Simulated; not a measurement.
# Reflectivity of IrO₂

IrO₂ (space group P4₂/mnm, No. 136), a = 4.505 Å and c = 3.159 Å. The program computed the response with PBE, from independent transitions between the bands, on a mesh of 8 × 8 × 10 k-points. The carriers enter as a Drude term with a damping of 0.05 eV, which is set by hand. The field points across the optic axis.

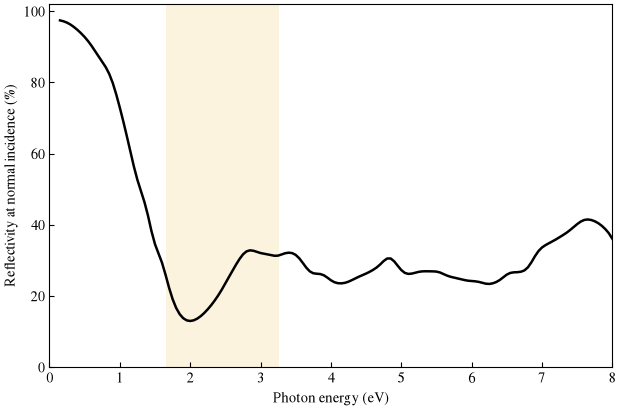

At 0.5 eV the metal reflects 93 % of the light. Within the visible range (shaded) the value runs between 13 and 33 %. Reflectivity falls under one half at 1.3 eV. The carriers alone would have a plasma energy of 4.2 eV; transitions between bands shape the curve as well.

Local fields are left out. Spin–orbit coupling, sizeable for Ir, isn't included.

Cost of the run (SCF and optical response, PBE, IrO2, 6 atoms, k-mesh 5×5×8, cutoff 420 eV, dense mesh 8×8×10): 71 s of wall time on 4 threads of AMD EPYC 7B13 (Zen 3), shared host.
